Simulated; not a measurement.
As2Se: single-point calculation

- system: As2Se (I4₁/amd, 6 atoms in the cell)
- method: DFT PBEsol, scalar-relativistic, plane waves, PAW, no spin polarisation

The structure derives from a Materials Project entry. Figures and captions count atoms from 1; the log counts them from 0 in places.

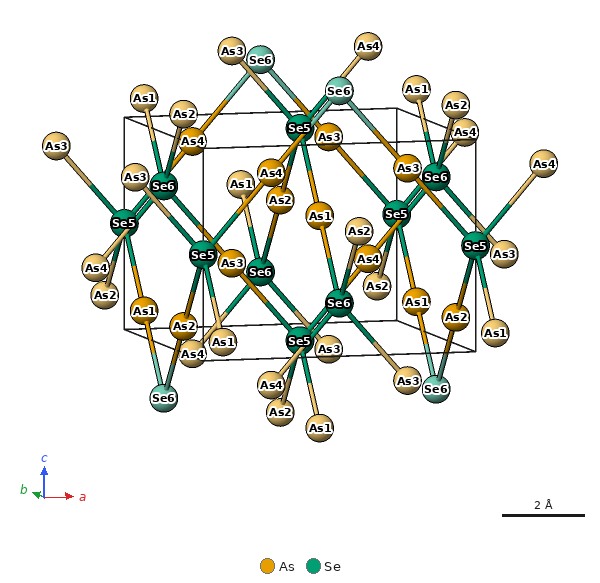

**Figure 1.** The structure (ball-and-stick view of the cell 2 times as large as that of the calculation, set on its symmetry axes, seen slightly off an axis; neighbours outside the cell are drawn fainter; atoms are numbered from 1 in the order of the input). An atom can appear more than once, as a periodic image.

### Results in brief

```tsv
quantity	value
outcome	converged
space group (tolerance 0.01 Å)	I4₁/amd (141)
electrons treated	92
free energy	−30100.2341 eV
Fermi energy	10.623 eV
gap on the k-point mesh	none (metallic)
pressure	0.01 GPa
largest force (length of the vector)	under 0.001 eV/Å
hardware	2 threads of Intel Xeon @ 2.50GHz (Skylake/Cascade Lake), 32 GiB of memory available, shared host
wall time	15 s (CPU time 29 s)
peak memory	0.65 GiB
```

### The input
```yaml
crystal:
  lattice:
    - [-3.4699915846, 3.4699915846, 2.6156397673]
    - [3.4699915846, -3.4699915846, 2.6156397673]
    - [3.4699915846, 3.4699915846, -2.6156397673]
  atoms:
    - { symbol: As, position: [0.875, 0.125, 0.75] }
    - { symbol: As, position: [0.375, 0.125, 0.25] }
    - { symbol: As, position: [0.875, 0.625, 0.75] }
    - { symbol: As, position: [0.875, 0.125, 0.25] }
    - { symbol: Se, position: [0.5, 0.5, 0.0] }
    - { symbol: Se, position: [0.25, 0.75, 0.5] }
basis:
  ecutwfc: 420
kpoints:
  mp_grid: { grid: [8, 8, 8] }
hamiltonian:
  xc: pbesol
scf:
  occupations: { method: gaussian, width: 0.15 }
output:
  forces: true
  stress: true
  eigenvalues: true
  write_density: true
  write_potential: true
  elf: true
  volumetric_format: npy
```

Run as:
```bash
dft run input.yaml --threads 2 --pin off --max-ram 5120MiB --backend cpu --events-out ev --progress --plain --runs-dir out
```

### The program's output
```
Engine: dft, x86_64-unknown-linux-gnu
Pseudopotentials: kind: paw
Pseudopotential: As, paw, valence charge 15, recommended cutoff 420 eV (normal), As.paw
Pseudopotential: Se, paw, valence charge 16, recommended cutoff 420 eV (normal), Se.paw
Functional definition: PBEsol
  exchange = pbesol_x
  correlation = pbesol_c
Crystal: 6 atoms, lattice volume = 125.978 Å³
Basis set: ecut = 420 eV, 2485 PW (Γ), exchange–correlation on 80×80×80 points (8 copies of the dense FFT grid, shifted against one another)
Bands: 56, of which v1, the nominal top of the filled ones, is band 46 counted from 1 (45 counted from 0)
Symmetry: 16 space group operations
Space group: I41/amd (ITA 141), of the structure as read, at distance tolerance 5.0e-5 Å
k-points: 59 of 512
Non-local potential: As, projectors of the file, l = 0: 2, l = 1: 2, l = 2: 3, l = 3: 1
Non-local potential: Se, projectors of the file, l = 0: 2, l = 1: 2, l = 2: 3, l = 3: 1
PAW form: soft (Blöchl's): semilocal exchange-correlation on the pseudo side does not see the compensation charge
PAW frozen core: As, regenerated for the run's functional, and the local potential with it (the file was generated under x = pbe(κ = 0.804, μ = 0.2195149727645171), c = pbe(β = 0.06672455060314922))
PAW frozen core: Se, regenerated for the run's functional, and the local potential with it (the file was generated under x = pbe(κ = 0.804, μ = 0.2195149727645171), c = pbe(β = 0.06672455060314922))
PAW one-centre angular grid: As, 590 points (default); XC on 64 Gauss nodes
PAW one-centre angular grid: Se, 590 points (default); XC on 64 Gauss nodes
Initial density: superposition of atomic densities (neutral atoms: chi_scale 0, normalization atom), corrected by the library's trained network
Initial wavefunctions: pseudopotential atomic-orbital guess
Functional: x = pbesol(κ = 0.804, μ = 0.12345679012345678), c = pbesol(β = 0.046)
SCF iter   1: F=—  HF=-30100.240851 eV  |F-HF|=—  |Δ(HF+E_count)|=         —  Δρ=2.95e-3  dr2=1.90e-2  ethr=1.77e-3  ⟨swp⟩=6.1  Hψ=11812  notcnv=0
preconditioner: auto → Kerker (q_TF=auto, 2.589 Å⁻¹)  [metal: Δε(μ)=0.013 eV  Ē_g=9.882 eV  σ=0.150 eV  W_gap=0.05  n_scr=38 (ndim 8)  ℏωp=18.7 eV  f_vac=0.000  D(μ)=2.42/eV (n_scr^D=16)]
SCF iter   2: F=—  HF=-30100.235376 eV  |F-HF|=—  |Δ(HF+E_count)|=   5.48e-3  Δρ=1.62e-3  dr2=5.36e-3  ethr=2.06e-5  ⟨swp⟩=1.4  Hψ=4618  notcnv=0
SCF iter   3: F=—  HF=-30100.234236 eV  |F-HF|=—  |Δ(HF+E_count)|=   1.14e-3  Δρ=5.11e-4  dr2=5.31e-4  ethr=5.82e-6  ⟨swp⟩=2.2  Hψ=3936  notcnv=0
SCF iter   4: F=—  HF=-30100.234141 eV  |F-HF|=—  |Δ(HF+E_count)|=   9.53e-5  Δρ=1.83e-4  dr2=4.35e-5  ethr=5.78e-7  ⟨swp⟩=2.0  Hψ=4090  notcnv=0
SCF iter   5: F=—  HF=-30100.234133 eV  |F-HF|=—  |Δ(HF+E_count)|=   7.94e-6  Δρ=7.89e-5  dr2=1.09e-5  ethr=4.73e-8  ⟨swp⟩=2.3  Hψ=5916  notcnv=0
SCF iter   6: F=—  HF=-30100.234131 eV  |F-HF|=—  |Δ(HF+E_count)|=   1.79e-6  Δρ=2.70e-5  dr2=1.08e-6  ethr=1.19e-8  ⟨swp⟩=2.0  Hψ=5211  notcnv=0
SCF iter   7: F=-30100.234131 eV  HF=-30100.234131 eV  |F-HF|=1.59e-8  |Δ(HF+E_count)|=   4.28e-8  Δρ=6.06e-6  dr2=6.14e-8  ethr=1.09e-10  ⟨swp⟩=9.8  Hψ=22238  notcnv=0
SCF 1 converged in 7 iterations: F = -30100.234131 eV  dr2 = 6.14e-8
  greatest PAW one-centre occupation: 1.000 electrons in one spin orbital (limit 2), on the Se atom at site 5 (counted from 0), in its partial waves of l = 2
```

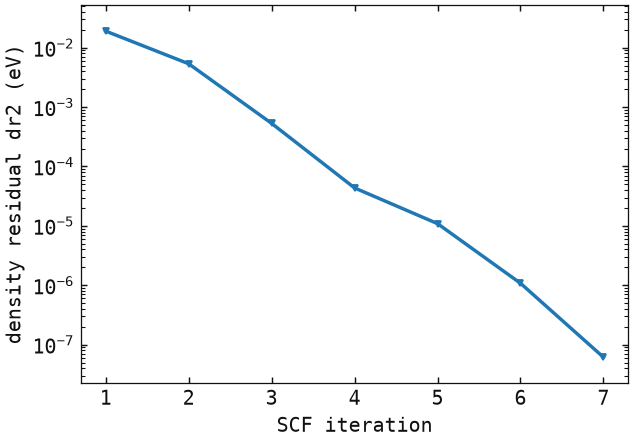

**Figure 2.** Convergence of the self-consistent field: density residual dr2 against the SCF iteration. The residual falls at every step.

```
SCF converged after 7 iterations
Free energy (F): -30100.234131 eV
Harris-Foulkes:  -30100.234131 eV  (|F-HF|=1.59e-8)
Internal energy: -30100.207510 eV  (E = F + TS)
E sigma→0 (E₀):  -30100.220820 eV
Entropy (-TS):   -0.026621 eV (-4.437 meV/atom)
Fermi energy:    10.622666 eV
--- Per-component energies (eV) ---
  E_band       = -1630.926255
  E_kinetic    = 646.291500
  E_local      = -10956.974866  (includes V_loc(G=0)·N_el)
  E_nonlocal   = -3857.952562
  E_hartree    = 5843.759903
  E_xc         = -521.888891
  E_vxc        = -513.500629  (∫ρ·V_xc dr)
  E_paw        = -10905.036362  (= ΣΔE_a)
  E_vpaw       = 1363.710653  (= ΣTr[D̂ρ^β])
  E_aug_tail   = -0.001159  (compensation charges beyond the density's cutoff)
  E_ewald      = -10354.287689
  E_core_change = 5.882616  (= ΣΔE_core)
  E_smearing   = -0.026621  (= −TS)
  E_closure    = 0.000000  (closes the sum)
  Σ components = -30100.234131   (vs F -30100.234131, Δ=0.00e0)
--- Forces (eV/Å), atoms counted from 1 ---
  atom   1  As    -0.00000000     0.00000000    -0.00000000
  atom   2  As    -0.00000000     0.00000000     0.00000000
  atom   3  As     0.00000000     0.00000000     0.00000000
  atom   4  As     0.00000000     0.00000000    -0.00000000
  atom   5  Se     0.00000000    -0.00000000     0.00000000
  atom   6  Se    -0.00000000     0.00000000     0.00000000
  max |Σ_I F_I| component: 2.17e-18 eV/Å
--- Stress (GPa, compression-positive) ---
       -0.009282       0.000000      -0.000000
        0.000000      -0.009282      -0.000000
        0.000000       0.000000       0.056505
  P = ⅓ Tr σ = 0.0126 GPa (0.126 kbar)
--- Band table (eV; the first three rows and the last of 59) ---
  k-point 0: bands = ["-37.4408", "-37.4407", "-37.4239", "-37.4239", "-37.4237", "-37.4237", "-37.3691", "-37.3682", "-37.3676", "-37.3673", "-25.5624", "-25.5497", "-25.5497", "-25.5352", "-25.5228", "-25.5221", "-25.5221", "-25.5196", "-25.5101", "-25.5044", "-25.5044", "-25.4998", "-25.4927", "-25.4524", "-25.4417", "-25.4417", "-25.4300", "-25.4300", "-25.4257", "-25.3895", "-4.8725", "-2.5080", "0.0995", "0.0995", "0.1414", "1.8357", "4.3628", "4.6143", "5.9905", "6.2824", "6.2824", "7.6108", "7.6108", "7.7190", "7.7190", "9.5823", "13.1109", "13.7561", "13.7561", "13.8740", "14.7233", "15.5907", "16.3799", "16.3799", "16.6928", "17.5164"]
  k-point 1: bands = ["-37.4408", "-37.4407", "-37.4239", "-37.4239", "-37.4237", "-37.4237", "-37.3690", "-37.3682", "-37.3676", "-37.3673", "-25.5616", "-25.5499", "-25.5483", "-25.5348", "-25.5233", "-25.5223", "-25.5217", "-25.5194", "-25.5100", "-25.5046", "-25.5044", "-25.5001", "-25.4908", "-25.4521", "-25.4429", "-25.4409", "-25.4320", "-25.4292", "-25.4262", "-25.3915", "-4.8008", "-2.6093", "0.0007", "0.0982", "0.1451", "1.7231", "4.3823", "4.8104", "6.1476", "6.3334", "6.4285", "7.4187", "7.4213", "7.8702", "7.9026", "9.9593", "12.8741", "13.3666", "13.6873", "14.2130", "14.2648", "15.3336", "15.7741", "16.1742", "16.9710", "17.4551"]
  k-point 2: bands = ["-37.4408", "-37.4407", "-37.4238", "-37.4238", "-37.4237", "-37.4237", "-37.3690", "-37.3683", "-37.3676", "-37.3674", "-25.5594", "-25.5507", "-25.5448", "-25.5337", "-25.5246", "-25.5230", "-25.5207", "-25.5190", "-25.5095", "-25.5054", "-25.5042", "-25.5008", "-25.4852", "-25.4510", "-25.4469", "-25.4388", "-25.4370", "-25.4278", "-25.4264", "-25.3972", "-4.5897", "-2.9050", "-0.1707", "-0.0110", "0.2792", "1.4450", "4.4639", "5.1406", "6.0333", "6.6605", "6.7893", "7.1511", "7.6875", "8.2844", "8.3247", "10.4834", "12.3041", "12.3452", "12.9502", "13.6696", "14.6345", "15.0677", "15.3259", "15.9109", "17.3847", "17.4599"]
  k-point 58: bands = ["-37.4408", "-37.4408", "-37.4239", "-37.4239", "-37.4237", "-37.4237", "-37.3686", "-37.3686", "-37.3675", "-37.3675", "-25.5433", "-25.5433", "-25.5407", "-25.5407", "-25.5239", "-25.5239", "-25.5187", "-25.5187", "-25.5058", "-25.5058", "-25.5053", "-25.5053", "-25.4428", "-25.4428", "-25.4418", "-25.4418", "-25.4417", "-25.4417", "-25.4392", "-25.4392", "-3.4781", "-3.4781", "-0.6529", "-0.6529", "-0.1309", "-0.1309", "5.8775", "5.8775", "7.2343", "7.2343", "8.0467", "8.0467", "9.8616", "9.8616", "10.2492", "10.2492", "10.9993", "10.9993", "11.0861", "11.0861", "13.2781", "13.2781", "14.2151", "14.2151", "17.1573", "17.1573"]
```

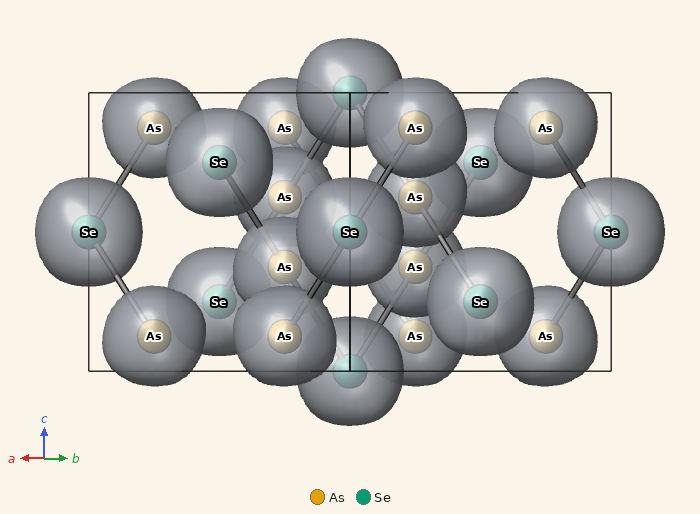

**Figure 3.** Isosurface of the valence charge density (pseudo) at 0.5 e/Å³ (grey), seen along [110]. Sticks mark near contacts. The outline is the cell set on symmetry axes. At this value the density breaks into separate islands; it holds about 80 % of the electrons treated as valence. It is pinched off along the As–Se (2.62 Å) contacts. On the grid the lowest density along these lines, outside the cores, is 0.4 e/Å³ (As–Se, 2.62 Å). Core electrons are frozen (PAW), so the fields are smoothed inside the atomic spheres.

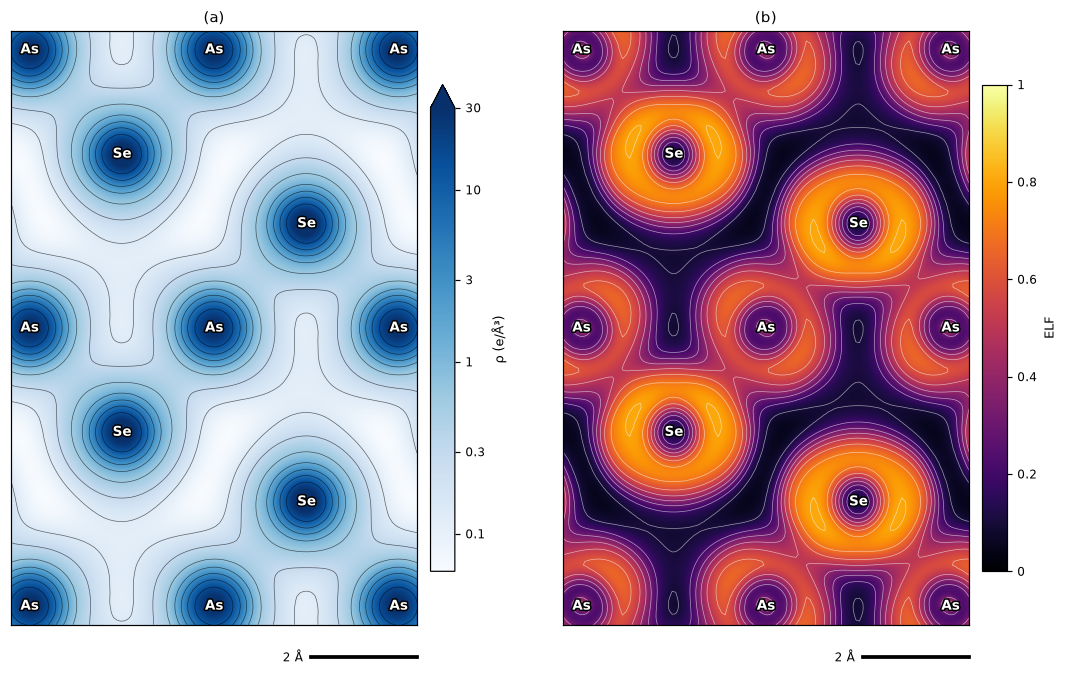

**Figure 4.** (a) valence pseudo-density; (b) electron localisation function on the (100) plane of the conventional cell. Atoms in the plane: As and Se. As–Se (2.62 Å): the density is about 0.4 e/Å³ at the midpoint; the ELF peaks at about 0.80 between the atoms (a shared electron pair). Away from the nuclei the density in this plane falls to 0.06 e/Å³ at its lowest.

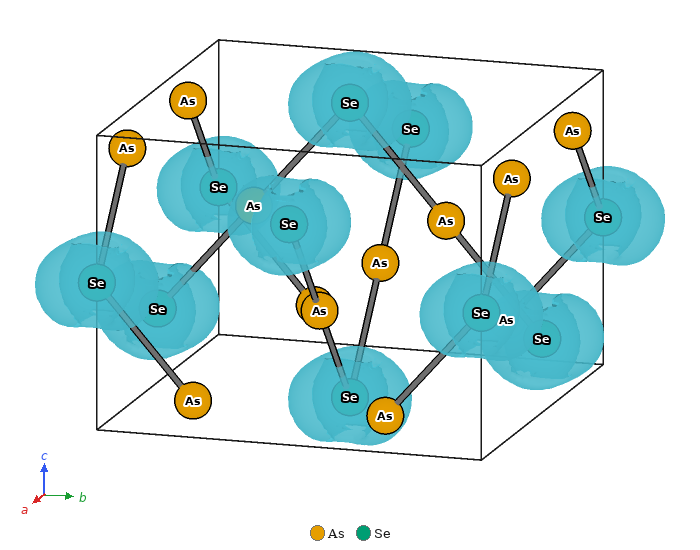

**Figure 5.** Isosurface of the ELF at 0.75 (cyan), seen slightly off an axis. Only the valence region is drawn (cores and ρ < 0.01 e/Å³ removed). Sticks mark near contacts. The outline is the cell set on symmetry axes.
